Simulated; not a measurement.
# Nb on the Sn site in SnO₂: how the atoms around it move

Nb on the Sn site in SnO₂, a crystal with space group P4₂/mnm: charge state −1, in a supercell of 72 atoms. The atoms were relaxed with r²SCAN.

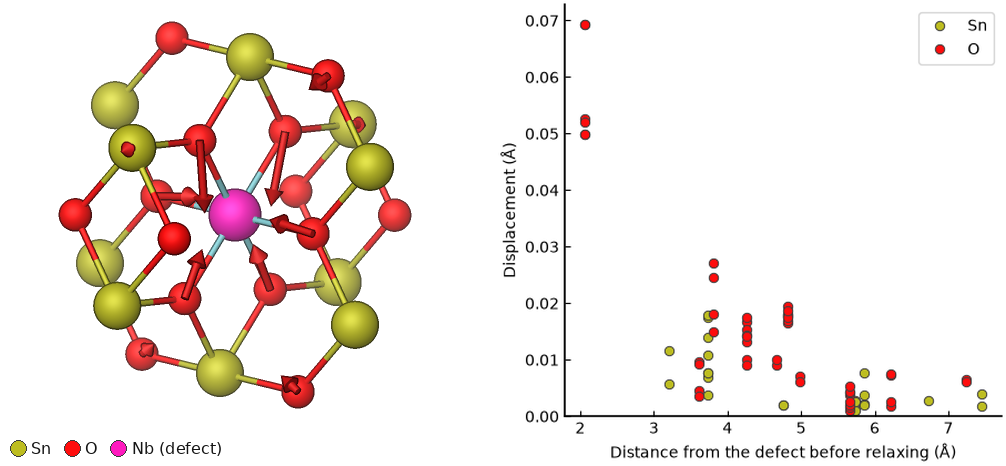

Left: the surroundings of the defect before relaxing, with arrows 22 times as long as the displacements. Right: how far each other atom moves.

The nearest neighbours of the Nb atom are six O. Their distance from it shrinks from 2.06 to 2.01 Å on average. The largest displacement of another atom is 0.07 Å; beyond 4.8 Å, half the shortest distance between a defect and its periodic image, no atom moves by more than 0.02 Å.

Run time: 10 min on 4 threads of Arm Neoverse V2, shared host (relaxation of atoms, r2SCAN, NbSn23O48, 72 atoms, charge -1, k-mesh 1×1×1, cutoff 500 eV).
